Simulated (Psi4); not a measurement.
# PBE0/cc-pVTZ run of SiS (SMILES [Si-]#[S+])

Aim: the energy change on altering one bond length of SiS at PBE0/cc-pVTZ, from 2 runs. 

The calculation is run with Psi4 1.11.

**The experiment to reproduce.**

NIST CCCBDB quotes, for the gas: dipole moment 1.73 D.

The results are compared with them further down.

## 1. Starting point

The species is SiS (2 atoms), meant as a singlet with charge 0. As SMILES, `[Si-]#[S+]`. Geometry: the measured bond length.

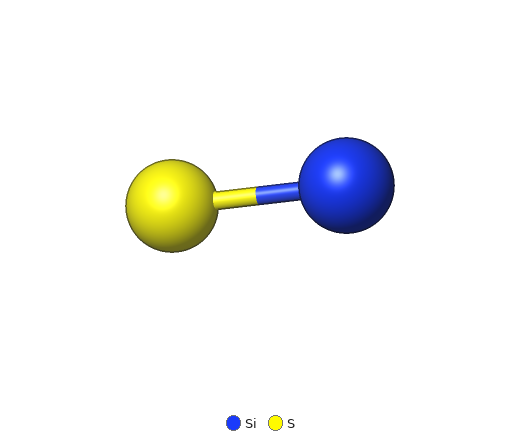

The structure, seen from a chosen angle (silicon blue, sulfur yellow).

## 2. The energy at PBE0/cc-pVTZ

The input, calc.py:

```python
import psi4

psi4.set_memory('1600 MB')
psi4.set_num_threads(1)
psi4.set_output_file('psi4.out', False)

molecule = psi4.geometry("""
Si     0.000000     0.000000     0.000000
S      0.000000     0.000000     1.929321
symmetry c1
""")

psi4.set_options(dict(puream=True, e_convergence=1e-09, d_convergence=1e-08, scf_type='pk', dft_radial_points=99, dft_spherical_points=590))

E, wfn = psi4.energy('pbe0/cc-pVTZ', molecule=molecule, return_wfn=True)
print(f'pbe0/cc-pVTZ energy: {E:.10f} Eh')
```

Started as:

```console
$ python calc.py
```

psi4.out:

```text
[...]
  Running in c1 symmetry.
[...]
  Nuclear repulsion =   61.439073741528752
[...]
  Multiplicity = 1
[...]
  Nalpha       = 15
  Nbeta        = 15
[...]
    Number of basis functions: 68
[...]
   @RKS iter   1:  -687.37386606089490   -2.84091e-01   6.19070e-03 ADIIS/DIIS
[...]
   @RKS iter  10:  -687.45935296244431   -9.20863e-12   1.82812e-09 DIIS
[...]
    Orbital Energies [Eh]
    ---------------------
    Doubly Occupied:
       1A    -89.043999     2A    -66.317333     3A     -8.003595
       4A     -5.937185     5A     -5.937185     6A     -5.936378
       7A     -5.379557     8A     -3.714400     9A     -3.714400
      10A     -3.708554    11A     -0.732198    12A     -0.451247
      13A     -0.303846    14A     -0.303846    15A     -0.295469
[...]
  @RKS Final Energy:  -687.45935296244431
   => Energetics <=
    Nuclear Repulsion Energy =             61.4390737415287518
    One-Electron Energy =               -1073.5051239147983324
    Two-Electron Energy =                 359.5522410493684333
    DFT Exchange-Correlation Energy =     -34.9455438385431378
    Empirical Dispersion Energy =           0.0000000000000000
    VV10 Nonlocal Energy =                  0.0000000000000000
    Total Energy =                       -687.4593529624443136
[...]
 Multipole Moments:
 ------------------------------------------------------------------------------------
     Multipole            Electronic (a.u.)      Nuclear  (a.u.)        Total (a.u.)
 ------------------------------------------------------------------------------------
 L = 1.  Multiply by 2.5417464519 to convert [e a0] to [Debye]
 Dipole X            :         -0.0000000            0.0000000           -0.0000000
 Dipole Y            :          0.0000000            0.0000000            0.0000000
 Dipole Z            :         -0.6786779            0.0013275           -0.6773504
 Magnitude           :                                                    0.6773504
[...]
```

On the terminal:

```text
pbe0/cc-pVTZ energy: -687.4593529624 Eh
```

Run time: 12 s. Hardware: 1 thread of Intel Xeon Platinum 8259CL at 2.50GHz (Skylake/Cascade Lake), shared host; peak memory 0.65 GiB.

## 3. The distorted shape: energy and forces at PBE0/cc-pVTZ

The input, input.in:

```
memory 1.6 GB

molecule m {
  Si
  S 1 3.4728
  units angstrom
  symmetry c1
}

set globals {
  reference            rks
  puream               true
  e_convergence        1e-09
  d_convergence        1e-08
  scf_type             pk
  dft_radial_points    99
  dft_spherical_points 590
}

e, wfn = gradient("pbe0/cc-pVTZ", return_wfn=True)
oeprop(wfn, "LOWDIN_CHARGES", "QUADRUPOLE", "MULLIKEN_CHARGES")
print_variables()
```

Started as:

```console
$ psi4 input.in input.out -n 1
```

input.out:

```text
[...]
  Running in c1 symmetry.
[...]
  Nuclear repulsion =   34.132600550011517
[...]
  Multiplicity = 1
[...]
  Nalpha       = 15
  Nbeta        = 15
[...]
    Number of basis functions: 68
[...]
   @RKS iter   1:  -686.58263829886391   -5.31182e-02   1.03528e-02 DIIS/ADIIS
[...]
   @RKS iter  18:  -687.21158641535328   -2.12594e-11   4.69450e-09 DIIS
[...]
    Orbital Energies [Eh]
    ---------------------
    Doubly Occupied:
       1A    -89.043807     2A    -66.421554     3A     -7.994590
       4A     -5.931961     5A     -5.926516     6A     -5.926516
       7A     -5.473275     8A     -3.807529     9A     -3.807529
      10A     -3.803432    11A     -0.632360    12A     -0.503380
      13A     -0.247634    14A     -0.226204    15A     -0.226204
[...]
  @RKS Final Energy:  -687.21158641535328
   => Energetics <=
    Nuclear Repulsion Energy =             34.1326005500115173
    One-Electron Energy =               -1018.1458048813984760
    Two-Electron Energy =                 331.5470894610162986
    DFT Exchange-Correlation Energy =     -34.7454715449825784
    Empirical Dispersion Energy =           0.0000000000000000
    VV10 Nonlocal Energy =                  0.0000000000000000
    Total Energy =                       -687.2115864153532812
[...]
  -Total Gradient:
     Atom            X                  Y                   Z
    ------   -----------------  -----------------  -----------------
       1        0.000000000000    -0.000000000000    -0.058026388052
       2       -0.000000000000     0.000000000000     0.058025322837
[...]
 Multipole Moments:
 ------------------------------------------------------------------------------------
     Multipole            Electronic (a.u.)      Nuclear  (a.u.)        Total (a.u.)
 ------------------------------------------------------------------------------------
 L = 1.  Multiply by 2.5417464519 to convert [e a0] to [Debye]
 Dipole X            :         -0.0000000            0.0000000           -0.0000000
 Dipole Y            :         -0.0000000            0.0000000           -0.0000000
 Dipole Z            :         -2.3889573            0.0023895           -2.3865678
 Magnitude           :                                                    2.3865678
 L = 2.  Multiply by 1.3450342976 to convert [e a0^2] to [Debye ang]
 Quadrupole XX       :        -20.1325584            0.0000000          -20.1325584
 Quadrupole XY       :          0.0000000            0.0000000            0.0000000
[...]
  Mulliken Charges: (a.u.)
   Center  Symbol    Alpha    Beta     Spin     Total
       1    SI     6.82363  6.82363  0.00000  0.35274
       2     S     8.17637  8.17637  0.00000 -0.35274
   Total alpha = 15.00000, Total beta = 15.00000, Total charge = -0.00000
  Lowdin Charges: (a.u.)
   Center  Symbol    Alpha    Beta     Spin     Total
       1    SI     6.82509  6.82509  0.00000  0.34982
       2     S     8.17491  8.17491  0.00000 -0.34982
  Total alpha = 15.00000, Total beta = 15.00000, Total charge = -0.00000
[...]
```

It took 38 s on 1 thread of Intel Xeon Platinum 8259CL at 2.50GHz (Skylake/Cascade Lake), shared host; peak memory 0.63 GiB.

## 4. What came out

Level: PBE0/cc-pVTZ.

| quantity | value |
| --- | --- |
| first shape: total energy | -687.45935 Eh |
| first shape: dipole moment | 1.72 D |
| first shape: HOMO energy | -8.04 eV |
| first shape: LUMO energy | -2.32 eV |
| first shape: HOMO–LUMO gap | 5.72 eV |
| distorted shape: total energy | -687.21159 Eh |
| distorted shape: dipole moment | 6.07 D |
| distorted shape: HOMO energy | -6.16 eV |
| distorted shape: LUMO energy | -4.65 eV |
| distorted shape: HOMO–LUMO gap | 1.50 eV |
| distorted shape: largest force on an atom | 2.984 eV/Å |
| energy change with the Si1–S2 bond stretched from 1.929 to 3.473 Å | 6.742 eV |

**Reading.** One bond (distorted shape) is far stretched, which a spin-restricted single reference describes badly; a broken-symmetry solution may lie lower. With the Si1–S2 bond stretched from 1.929 to 3.473 Å the energy rises by 6.74 eV (651 kJ/mol). The first shape isn't relaxed at this level, so the change isn't measured from a minimum. A restricted reference can't describe the breaking bond well at this length. Experiment gives 1.73 D for the dipole moment (NIST CCCBDB), so the computed value is within 0.01 D.
